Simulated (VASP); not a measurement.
# Electron bands of CrAgSe₂

CrAgSe₂ in the trigonal space group R3m, a = 3.682 Å and c = 21.230 Å. The plot shows bands calculated in VASP with the LDA functional and spin–orbit coupling (9 × 9 × 9 k-points). Zero is the top of the valence band.

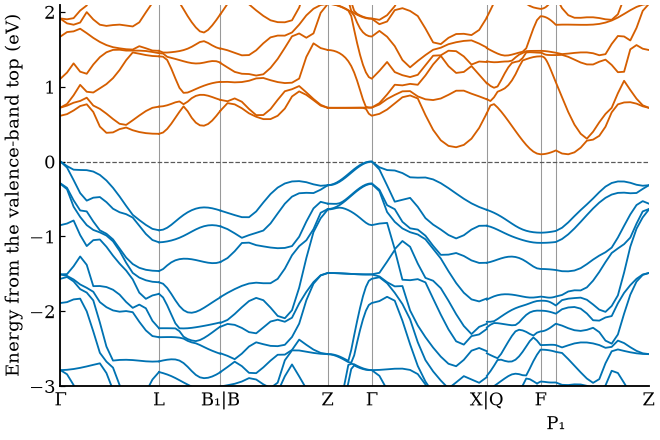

Along this path the valence-band top lies at Γ and the conduction-band bottom at F. That makes an indirect gap of 0.10 eV. Vertical transitions start at 0.56 eV, between X and Γ (about 33 % of the way from X).

The run (VASP, SCF and bands, LDA, spin-orbit, CrAgSe2, 4 atoms, k-mesh 9×9×9, cutoff 400 eV) took 10 min on 4 MPI ranks of AMD EPYC 9R45 (Zen 5), shared host.
